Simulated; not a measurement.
**Ir: a two-dimensional strain map**

The task, for Ir: map the energy over biaxial and axial strain.

Method: DFT PBE, scalar-relativistic, plane waves, PAW.

**1. The structure to begin with**

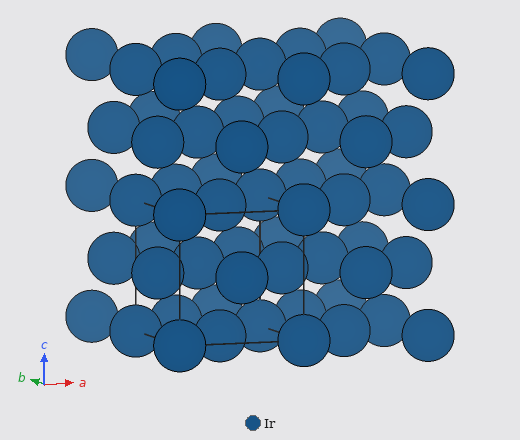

The starting structure, seen slightly off an axis (iridium blue). 2×2×2 cells are drawn. Atoms on the faces are drawn again on the opposite ones. The cell drawn here is the conventional one.

Structure file:

```xyz
1
Lattice="0.0000 1.9197 1.9197 1.9197 0.0000 1.9197 1.9197 1.9197 0.0000" Properties=species:S:1:pos:R:3 pbc="T T T"
Ir    0.0000    0.0000    0.0000
```

No relaxation comes first: the listed cell is the starting point.

**2. The reference cell**

The reference gives a free energy of -11935.3023 eV, pressure 9.13 GPa, largest force 0.000 eV/Å and gap on the mesh none (metal). It was computed beforehand with the settings of the runs below.

**3. The scan: a two-dimensional strain map**

The cell is strained by p along both x and y and by q along z, with fractional coordinates fixed.

**4. Point p = -0.030, q = -0.030**

The input, input.yaml:

```yaml
crystal:
  lattice:
    - [0.0, 1.862109, 1.862109]
    - [1.862109, 0.0, 1.862109]
    - [1.862109, 1.862109, 0.0]
  atoms:
    - { symbol: Ir, position: [0.0, 0.0, 0.0] }
basis:
  ecutwfc: 420
kpoints:
  mp_grid: { grid: [22, 22, 22] }
hamiltonian:
  xc: pbe
scf:
  occupations: { method: gaussian, width: 0.15 }
output:
  forces: true
  stress: true
  eigenvalues: true
  write_density: true
  write_potential: true
  elf: true
  volumetric_format: npy
```

Run with:

```console
> dft run input.yaml --threads 1 --pin off --max-ram 1228MiB --backend cpu --events-out ev --progress --plain --runs-dir out
```

What it wrote, shortened:

```text
Warning: RAYON_NUM_THREADS=1 ignored (pool sized by the plan → 1); use --threads N
[...]
Pseudopotentials: kind: paw
Pseudopotential: Ir, paw, valence charge 17, recommended cutoff 420 eV (normal), Ir.paw
Functional definition: PBE
[...]
Crystal: 1 atoms, lattice volume = 12.914 Å³
Basis set: ecut = 420 eV, 259 PW (Γ), exchange–correlation on 36×36×36 points (8 copies of the dense FFT grid, shifted against one another)
Bands: 13, of which v1, the nominal top of the filled ones, is band 9 counted from 1 (8 counted from 0)
Symmetry: 48 space group operations
Space group: Fm-3m (ITA 225), of the structure as read, at distance tolerance 2.3e-5 Å
k-points: 328 of 10648
[...]
SCF iter   1: F=—  HF=-11935.073266 eV  |F-HF|=—  |Δ(HF+E_count)|=         —  Δρ=5.16e-3  dr2=8.14e-4  ethr=1.77e-3  ⟨swp⟩=5.0  Hψ=20854  notcnv=0
[...]
SCF iter   6: F=-11935.073424 eV  HF=-11935.073424 eV  |F-HF|=5.37e-10  |Δ(HF+E_count)|=   1.86e-9  Δρ=2.90e-6  dr2=8.51e-10  ethr=8.39e-11  ⟨swp⟩=5.6  Hψ=21696  notcnv=0
[...]
SCF converged after 6 iterations
Free energy (F): -11935.073424 eV
[...]
E sigma→0 (E₀):  -11935.068161 eV
Entropy (-TS):   -0.010525 eV (-10.525 meV/atom)
Fermi energy:    28.889212 eV
[...]
--- Forces (eV/Å), atoms counted from 1 ---
  atom   1  Ir     0.00000000     0.00000000     0.00000000
[...]
--- Stress (GPa, compression-positive) ---
       54.051908      -0.000000       0.000000
       -0.000000      54.051908      -0.000000
       -0.000000      -0.000000      54.051908
  P = ⅓ Tr σ = 54.0519 GPa (540.519 kbar)
--- Band table (eV; the first three rows and the last of 328) ---
  k-point 0: bands = ["-64.2460", "-20.6233", "-20.6233", "-20.6233", "16.8006", "24.4489", "24.4489", "24.4489", "27.5581", "27.5581", "42.2032", "48.2367", "48.2367"]
[...]
```

Run time: 4.5 s. Hardware: 1 thread of an Arm CPU, shared host; peak memory 0.31 GiB.

Axes a, b and c in the maps are those of this run's conventional cell (a, b, c = 3.724, 3.724, 3.724 Å).

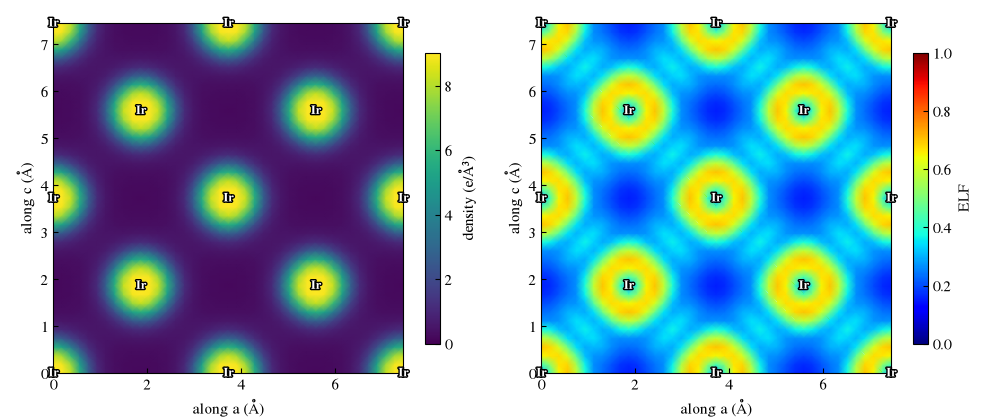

Density (left) and ELF (right) in a lattice plane of the grid's cell (edges 3.72 and 3.72 Å, at 0.000 of the third edge), which holds Ir. Only atoms in the plane are labelled. Both are smooth fields of the valence electrons: close to the nuclei they are not physical.

**5. Changing settings: xc pbesol, dispersion d4**

Changes to input.yaml since step 4:

```diff
@@ -12,3 +12,4 @@
 hamiltonian:
-  xc: pbe
+  xc: pbesol
+  dispersion: d4
 scf:
@@ -17,7 +18,3 @@
   forces: true
+  eigenvalues: true
   stress: true
-  eigenvalues: true
-  write_density: true
-  write_potential: true
-  elf: true
-  volumetric_format: npy
```

Run with:

```console
> dft run input.yaml --threads 1 --pin off --max-ram 1228MiB --backend cpu --events-out ev --progress --plain --runs-dir out
```

What it wrote, shortened:

```text
Warning: RAYON_NUM_THREADS=1 ignored (pool sized by the plan → 1); use --threads N
[...]
[... 2 set-up lines as earlier in the session ...]
Functional definition: PBEsol
[...]
Crystal: 1 atoms, lattice volume = 12.914 Å³
Basis set: ecut = 420 eV, 259 PW (Γ), exchange–correlation on 36×36×36 points (8 copies of the dense FFT grid, shifted against one another)
Bands: 13, of which v1, the nominal top of the filled ones, is band 9 counted from 1 (8 counted from 0)
[... 2 set-up lines as earlier in the session ...]
k-points: 328 of 10648
[...]
SCF iter   1: F=—  HF=-11799.488787 eV  |F-HF|=—  |Δ(HF+E_count)|=         —  Δρ=6.47e-3  dr2=1.71e-3  ethr=1.77e-3  ⟨swp⟩=5.0  Hψ=20839  notcnv=0
[...]
SCF iter   6: F=-11799.488208 eV  HF=-11799.488208 eV  |F-HF|=5.09e-11  |Δ(HF+E_count)|=   2.17e-9  Δρ=9.62e-7  dr2=7.75e-11  ethr=3.75e-11  ⟨swp⟩=3.0  Hψ=14061  notcnv=0
[...]
SCF converged after 6 iterations
Free energy (F): -11799.488208 eV
[...]
E sigma→0 (E₀):  -11799.483005 eV
Entropy (-TS):   -0.010405 eV (-10.405 meV/atom)
Fermi energy:    28.712674 eV
[...]
--- Forces (eV/Å), atoms counted from 1 ---
  atom   1  Ir     0.00000000     0.00000000    -0.00000000
[...]
--- Stress (GPa, compression-positive) ---
       34.107375       0.000000      -0.000000
       -0.000000      34.107375       0.000000
        0.000000      -0.000000      34.107375
  P = ⅓ Tr σ = 34.1074 GPa (341.074 kbar)
--- Band table (eV; the first three rows and the last of 328) ---
  k-point 0: bands = ["-64.4413", "-20.7849", "-20.7849", "-20.7849", "16.5678", "24.2579", "24.2579", "24.2579", "27.3906", "27.3906", "41.9932", "48.0151", "48.0151"]
[...]
```

It took 3.6 s on 1 thread of an Arm CPU, shared host; peak memory 0.32 GiB.

| run | ending | energy change | pressure (GPa) | gap (eV) | force (eV/Å) | cycles | time |
| --- | --- | --- | --- | --- | --- | --- | --- |
| step 4 | converged | - | 54.1 | 0.00 | 0.00 | 6 | 4.5 s |
| variant | converged | not comparable | 34.1 | 0.00 | 0.00 | 6 | 3.6 s |

A change of functional puts the total energy on another scale; the pressure goes from 54.1 to 34.1 GPa. The dispersion term changed too.

**6. p = -0.030, q = 0.000**

The input, input.yaml:

```yaml
crystal:
  lattice:
    - [0.0, 1.862109, 1.9197]
    - [1.862109, 0.0, 1.9197]
    - [1.862109, 1.862109, 0.0]
  atoms:
    - { symbol: Ir, position: [0.0, 0.0, 0.0] }
basis:
  ecutwfc: 420
kpoints:
  mp_grid: { grid: [22, 22, 22] }
hamiltonian:
  xc: pbe
scf:
  occupations: { method: gaussian, width: 0.15 }
output:
  forces: true
  stress: true
  eigenvalues: true
```

Run with:

```console
> dft run input.yaml --threads 1 --pin off --max-ram 1228MiB --backend cpu --events-out ev --progress --plain --runs-dir out
```

What it wrote, shortened:

```text
Warning: RAYON_NUM_THREADS=1 ignored (pool sized by the plan → 1); use --threads N
[...]
[... 3 set-up lines as earlier in the session ...]
[...]
Crystal: 1 atoms, lattice volume = 13.313 Å³
Basis set: ecut = 420 eV, 267 PW (Γ), exchange–correlation on 36×36×36 points (8 copies of the dense FFT grid, shifted against one another)
Bands: 13, of which v1, the nominal top of the filled ones, is band 9 counted from 1 (8 counted from 0)
Symmetry: 16 space group operations
Space group: I4/mmm (ITA 139), of the structure as read, at distance tolerance 2.4e-5 Å
k-points: 834 of 10648
[...]
SCF iter   1: F=—  HF=-11935.174120 eV  |F-HF|=—  |Δ(HF+E_count)|=         —  Δρ=4.56e-3  dr2=5.79e-4  ethr=1.77e-3  ⟨swp⟩=5.0  Hψ=53082  notcnv=0
[...]
SCF iter   6: F=-11935.174644 eV  HF=-11935.174644 eV  |F-HF|=5.82e-11  |Δ(HF+E_count)|=  6.64e-10  Δρ=1.22e-6  dr2=1.10e-10  ethr=3.25e-11  ⟨swp⟩=3.0  Hψ=36126  notcnv=0
[...]
SCF converged after 6 iterations
Free energy (F): -11935.174644 eV
[...]
E sigma→0 (E₀):  -11935.169126 eV
Entropy (-TS):   -0.011037 eV (-11.037 meV/atom)
Fermi energy:    27.826892 eV
[...]
--- Forces (eV/Å), atoms counted from 1 ---
  atom   1  Ir     0.00000000     0.00000000     0.00000000
[...]
--- Stress (GPa, compression-positive) ---
       41.807543       0.000000       0.000000
        0.000000      41.807543       0.000000
        0.000000      -0.000000      27.956671
  P = ⅓ Tr σ = 37.1906 GPa (371.906 kbar)
--- Band table (eV; the first three rows and the last of 834) ---
  k-point 0: bands = ["-65.2034", "-21.6401", "-21.6099", "-21.6099", "16.0753", "23.3033", "23.7434", "23.7434", "26.2504", "26.8439", "41.2740", "46.4340", "47.4680"]
[...]
```

Wall time 8.9 s (1 thread of an Arm CPU, shared host); peak memory 0.41 GiB.

**7. Point p = -0.030, q = 0.030**

Changes to input.yaml since step 6:

```diff
@@ -2,4 +2,4 @@
   lattice:
-    - [0.0, 1.862109, 1.9197]
-    - [1.862109, 0.0, 1.9197]
+    - [0.0, 1.862109, 1.977291]
+    - [1.862109, 0.0, 1.977291]
     - [1.862109, 1.862109, 0.0]
@@ -19 +19,5 @@
   eigenvalues: true
+  write_density: true
+  write_potential: true
+  elf: true
+  volumetric_format: npy
```

Run with:

```console
> dft run input.yaml --threads 1 --pin off --max-ram 1228MiB --backend cpu --events-out ev --progress --plain --runs-dir out
```

What it wrote:

```text
Warning: RAYON_NUM_THREADS=1 ignored (pool sized by the plan → 1); use --threads N
Engine: dft, aarch64-unknown-linux-gnu
[... 3 set-up lines as earlier in the session ...]
  parameter kappa = 0.804
  parameter beta = 0.06672455060314922
  exchange = pbe_x(kappa = kappa, mu = beta*pi^2/3)
  correlation = pbe_c(beta = beta)
Crystal: 1 atoms, lattice volume = 13.712 Å³
Basis set: ecut = 420 eV, 267 PW (Γ), exchange–correlation on 40×40×36 points (8 copies of the dense FFT grid, shifted against one another)
Bands: 13, of which v1, the nominal top of the filled ones, is band 9 counted from 1 (8 counted from 0)
[... 2 set-up lines as earlier in the session ...]
k-points: 834 of 10648
Non-local potential: Ir, projectors of the file, l = 0: 3, l = 1: 2, l = 2: 2, l = 3: 1
PAW form: soft (Blöchl's): semilocal exchange-correlation on the pseudo side does not see the compensation charge
PAW one-centre angular grid: Ir, 590 points (default); XC on 64 Gauss nodes
Initial density: superposition of atomic densities (neutral atoms: chi_scale 0, normalization atom), corrected by the library's trained network
Initial wavefunctions: pseudopotential atomic-orbital guess
Functional: x = pbe(κ = 0.804, μ = 0.2195149727645171), c = pbe(β = 0.06672455060314922)
SCF iter   1: F=—  HF=-11935.215807 eV  |F-HF|=—  |Δ(HF+E_count)|=         —  Δρ=4.22e-3  dr2=4.08e-4  ethr=1.77e-3  ⟨swp⟩=5.0  Hψ=52807  notcnv=0
preconditioner: auto → none  [metal: Δε(μ)=0.016 eV  Ē_g=14.611 eV  σ=0.150 eV  W_gap=0.06  n_scr=0 (ndim 8)  ℏωp=30.1 eV  f_vac=0.000  D(μ)=1.00/eV (n_scr^D=14)]
SCF iter   2: F=—  HF=-11935.216361 eV  |F-HF|=—  |Δ(HF+E_count)|=   5.54e-4  Δρ=2.13e-3  dr2=9.09e-5  ethr=2.40e-6  ⟨swp⟩=2.0  Hψ=21246  notcnv=0
SCF iter   3: F=—  HF=-11935.216610 eV  |F-HF|=—  |Δ(HF+E_count)|=   2.50e-4  Δρ=4.74e-4  dr2=1.69e-5  ethr=5.35e-7  ⟨swp⟩=2.0  Hψ=14379  notcnv=0
SCF iter   4: F=—  HF=-11935.216612 eV  |F-HF|=—  |Δ(HF+E_count)|=   1.88e-6  Δρ=7.06e-5  dr2=3.39e-7  ethr=9.93e-8  ⟨swp⟩=2.2  Hψ=14738  notcnv=0
iter 5 did not close the SCF: its close was put off for the readings that it lacked (scf_convergence_deferred on its scf_iter line)
SCF iter   5: F=-11935.216612 eV  HF=-11935.216612 eV  |F-HF|=8.91e-11  |Δ(HF+E_count)|=   3.82e-8  Δρ=1.32e-5  dr2=6.45e-9  ethr=1.99e-9  ⟨swp⟩=2.1  Hψ=14192  notcnv=0
SCF iter   6: F=-11935.216612 eV  HF=-11935.216612 eV  |F-HF|=7.28e-12  |Δ(HF+E_count)|=  6.28e-10  Δρ=9.82e-7  dr2=4.59e-11  ethr=3.80e-11  ⟨swp⟩=5.8  Hψ=53226  notcnv=0
SCF 1 converged in 6 iterations: F = -11935.216612 eV  dr2 = 4.59e-11
SCF converged after 6 iterations
Free energy (F): -11935.216612 eV
Harris-Foulkes:  -11935.216612 eV  (|F-HF|=7.28e-12)
Internal energy: -11935.205339 eV  (E = F + TS)
E sigma→0 (E₀):  -11935.210976 eV
Entropy (-TS):   -0.011274 eV (-11.274 meV/atom)
Fermi energy:    26.820221 eV
--- Per-component energies (eV) ---
  E_band       = -67.287557
  E_kinetic    = 625.196477
  E_local      = -1028.269484  (includes V_loc(G=0)·N_el)
  E_nonlocal   = 72.778727
  E_hartree    = 398.202978
  E_xc         = -268.832682
  E_vxc        = -301.271534  (∫ρ·V_xc dr)
  E_paw        = -9223.616234  (= ΣΔE_a)
  E_vpaw       = -232.127586  (= ΣTr[D̂ρ^β])
  E_aug_tail   = 0.000059  (compensation charges beyond the density's cutoff)
  E_ewald      = -2510.665180
  E_smearing   = -0.011274  (= −TS)
  E_closure    = -0.000000  (closes the sum)
  Σ components = -11935.216612   (vs F -11935.216612, Δ=0.00e0)
--- Forces (eV/Å), atoms counted from 1 ---
  atom   1  Ir    -0.00000000     0.00000000     0.00000000
  max |Σ_I F_I| component: 4.93e-32 eV/Å
--- Stress (GPa, compression-positive) ---
       31.861377       0.000000       0.000000
        0.000000      31.861377      -0.000000
        0.000000       0.000000       6.446191
  P = ⅓ Tr σ = 23.3896 GPa (233.896 kbar)
--- Band table (eV; the first three rows and the last of 834) ---
  k-point 0: bands = ["-66.1053", "-22.5947", "-22.5363", "-22.5363", "15.3969", "22.2347", "23.0868", "23.0868", "25.0130", "26.1502", "40.4219", "44.8045", "46.7146"]
  k-point 1: bands = ["-66.1037", "-22.6029", "-22.5503", "-22.5380", "15.4933", "22.2536", "23.0547", "23.1288", "24.9953", "26.1108", "40.5913", "44.7975", "46.3959"]
  k-point 2: bands = ["-66.0992", "-22.6391", "-22.5786", "-22.5431", "15.7754", "22.2823", "22.9882", "23.2468", "24.9608", "26.0062", "41.0707", "44.3873", "46.2150"]
  k-point 833: bands = ["-66.0174", "-23.3963", "-22.8038", "-22.8038", "18.5171", "19.1931", "27.7030", "27.8790", "28.3828", "28.3828", "36.7266", "39.1985", "39.1985"]
```

It took 12 s on 1 thread of an Arm CPU, shared host.

The SCF converged, but the job hit its time limit in the analysis after it, so its record is incomplete and it isn't used below.

**8. Point p = 0.000, q = -0.030**

The input, input.yaml:

```yaml
crystal:
  lattice:
    - [0.0, 1.9197, 1.862109]
    - [1.9197, 0.0, 1.862109]
    - [1.9197, 1.9197, 0.0]
  atoms:
    - { symbol: Ir, position: [0.0, 0.0, 0.0] }
basis:
  ecutwfc: 420
kpoints:
  mp_grid: { grid: [22, 22, 22] }
hamiltonian:
  xc: pbe
scf:
  occupations: { method: gaussian, width: 0.15 }
output:
  forces: true
  stress: true
  eigenvalues: true
```

Run with:

```console
> dft run input.yaml --threads 1 --pin off --max-ram 1228MiB --backend cpu --events-out ev --progress --plain --runs-dir out
```

What it wrote:

```text
Warning: RAYON_NUM_THREADS=1 ignored (pool sized by the plan → 1); use --threads N
[... 8 set-up lines as earlier in the session ...]
Crystal: 1 atoms, lattice volume = 13.725 Å³
Basis set: ecut = 420 eV, 275 PW (Γ), exchange–correlation on 36×36×40 points (8 copies of the dense FFT grid, shifted against one another)
Bands: 13, of which v1, the nominal top of the filled ones, is band 9 counted from 1 (8 counted from 0)
[... 2 set-up lines as earlier in the session ...]
k-points: 834 of 10648
[... 6 set-up lines as earlier in the session ...]
SCF iter   1: F=—  HF=-11935.250092 eV  |F-HF|=—  |Δ(HF+E_count)|=         —  Δρ=4.21e-3  dr2=4.18e-4  ethr=1.77e-3  ⟨swp⟩=5.0  Hψ=52839  notcnv=0
preconditioner: auto → none  [metal: Δε(μ)=0.006 eV  Ē_g=14.605 eV  σ=0.150 eV  W_gap=0.02  n_scr=0 (ndim 8)  ℏωp=30.1 eV  f_vac=0.000  D(μ)=1.02/eV (n_scr^D=14)]
SCF iter   2: F=—  HF=-11935.250614 eV  |F-HF|=—  |Δ(HF+E_count)|=   5.22e-4  Δρ=2.15e-3  dr2=9.66e-5  ethr=2.46e-6  ⟨swp⟩=2.0  Hψ=21235  notcnv=0
SCF iter   3: F=—  HF=-11935.250864 eV  |F-HF|=—  |Δ(HF+E_count)|=   2.50e-4  Δρ=5.34e-4  dr2=2.07e-5  ethr=5.68e-7  ⟨swp⟩=2.0  Hψ=14429  notcnv=0
SCF iter   4: F=—  HF=-11935.250868 eV  |F-HF|=—  |Δ(HF+E_count)|=   3.23e-6  Δρ=8.20e-5  dr2=6.04e-7  ethr=1.22e-7  ⟨swp⟩=2.3  Hψ=14967  notcnv=0
iter 5 did not close the SCF: its close was put off for the readings that it lacked (scf_convergence_deferred on its scf_iter line)
SCF iter   5: F=-11935.250868 eV  HF=-11935.250868 eV  |F-HF|=4.64e-10  |Δ(HF+E_count)|=   8.73e-8  Δρ=1.50e-5  dr2=9.96e-9  ethr=3.55e-9  ⟨swp⟩=2.2  Hψ=14368  notcnv=0
SCF iter   6: F=-11935.250868 eV  HF=-11935.250868 eV  |F-HF|=1.09e-11  |Δ(HF+E_count)|=  5.60e-10  Δρ=6.88e-7  dr2=1.12e-11  ethr=5.86e-11  ⟨swp⟩=3.0  Hψ=35606  notcnv=0
SCF 1 converged in 6 iterations: F = -11935.250868 eV  dr2 = 1.12e-11
SCF converged after 6 iterations
Free energy (F): -11935.250868 eV
Harris-Foulkes:  -11935.250868 eV  (|F-HF|=1.09e-11)
Internal energy: -11935.239371 eV  (E = F + TS)
E sigma→0 (E₀):  -11935.245119 eV
Entropy (-TS):   -0.011497 eV (-11.497 meV/atom)
Fermi energy:    26.794707 eV
--- Per-component energies (eV) ---
  E_band       = -67.813806
  E_kinetic    = 625.056618
  E_local      = -1028.833984  (includes V_loc(G=0)·N_el)
  E_nonlocal   = 72.727026
  E_hartree    = 398.282154
  E_xc         = -268.807983
  E_vxc        = -301.238674  (∫ρ·V_xc dr)
  E_paw        = -9223.587192  (= ΣΔE_a)
  E_vpaw       = -232.089124  (= ΣTr[D̂ρ^β])
  E_aug_tail   = 0.000056  (compensation charges beyond the density's cutoff)
  E_ewald      = -2510.076066
  E_smearing   = -0.011497  (= −TS)
  E_closure    = 0.000000  (closes the sum)
  Σ components = -11935.250868   (vs F -11935.250868, Δ=0.00e0)
--- Forces (eV/Å), atoms counted from 1 ---
  atom   1  Ir     0.00000000    -0.00000000     0.00000000
  max |Σ_I F_I| component: 9.86e-32 eV/Å
--- Stress (GPa, compression-positive) ---
       18.206195       0.000000      -0.000000
        0.000000      18.206195      -0.000000
       -0.000000      -0.000000      30.355562
  P = ⅓ Tr σ = 22.2560 GPa (222.560 kbar)
--- Band table (eV; the first three rows and the last of 834) ---
  k-point 0: bands = ["-66.1395", "-22.6006", "-22.6006", "-22.5729", "15.3749", "22.6231", "22.6231", "23.0274", "25.2997", "25.8389", "40.3482", "45.6780", "45.6780"]
  k-point 1: bands = ["-66.1380", "-22.6151", "-22.6035", "-22.5792", "15.4710", "22.6016", "22.6651", "23.0372", "25.2756", "25.8051", "40.5176", "45.3988", "45.8371"]
  k-point 2: bands = ["-66.1335", "-22.6658", "-22.6120", "-22.5889", "15.7526", "22.5074", "22.7792", "23.1033", "25.2201", "25.7180", "40.9983", "44.5047", "46.3060"]
  k-point 833: bands = ["-66.0311", "-23.4118", "-22.9575", "-22.9575", "18.5673", "19.1108", "27.7324", "28.4267", "28.4267", "28.9519", "38.0770", "38.0770", "38.3644"]
```

Wall time 9 s (1 thread of an Arm CPU, shared host).

The SCF converged, but the job hit its time limit in the analysis after it, so its record is incomplete and it isn't used below.

**9. All points together**

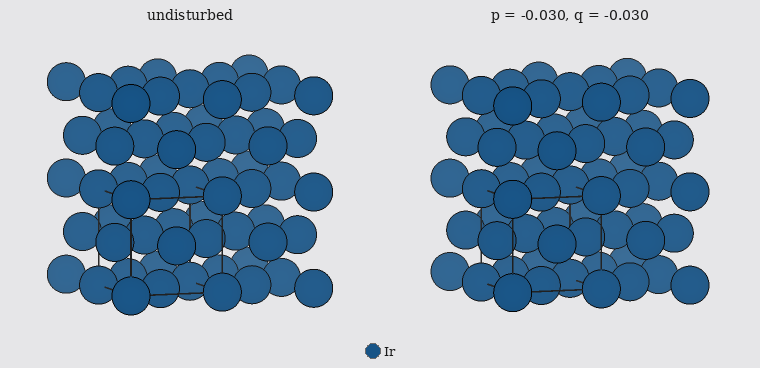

The undisturbed cell and the costliest point of the scan, at one scale, with neighbouring cells.

| point | energy above the reference (meV/cell) | pressure (GPa) | largest force (eV/Å) |
| --- | --- | --- | --- |
| p = -0.030, q = -0.030 | 228.8 | 54.1 | 0.00 |
| p = -0.030, q = 0.000 | 127.6 | 37.2 | 0.00 |

**10. Results**

```
                                                  quantity                                               value
                                           points finished                                                   2
                                         costliest of them            228.8 meV/cell at p = -0.030, q = -0.030
step 5, run with xc pbesol, dispersion d4 (against step 4)  converged; the pressure goes from 54.1 to 34.1 GPa
```

In words: No fit is made from so few points. The runs treat Ir without spin-orbit coupling.
